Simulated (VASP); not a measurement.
# Electron bands of PtGe

PtGe in the orthorhombic space group Pnma, with a = 5.719 Å, b = 3.697 Å and c = 6.084 Å. These bands were calculated in VASP with the LDA functional (5 × 8 × 5 k-points). Dots are the computed points. Zero is the Fermi level.

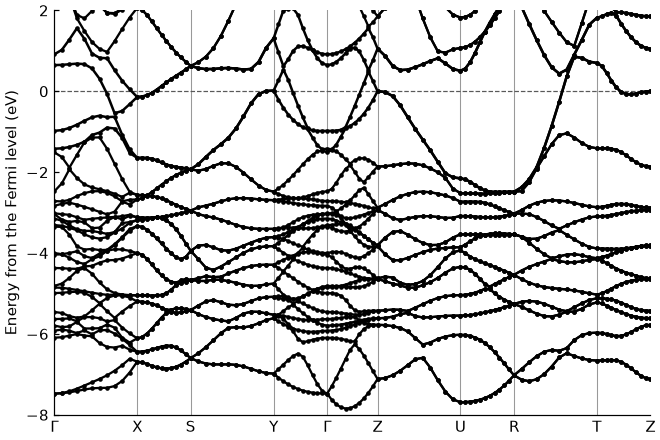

There is no gap: four bands pass through the Fermi level on the path. The lowest of them runs from −2.49 eV between R and U (about 36 % of the way from R) to 0.86 eV between T and R (about 27 % of the way from T). Another, higher up, runs from −0.54 eV between X and Γ (about 27 % of the way from X) to 2.48 eV at R. Spin–orbit coupling is left out; with Pt in the crystal it would split and shift some of these bands, gaps included.

Run time: 46 s on 8 MPI ranks of Intel Xeon 6975P-C (Granite Rapids), shared host (VASP, SCF and bands, LDA, GePt, 8 atoms, k-mesh 5×8×5, cutoff 410 eV).
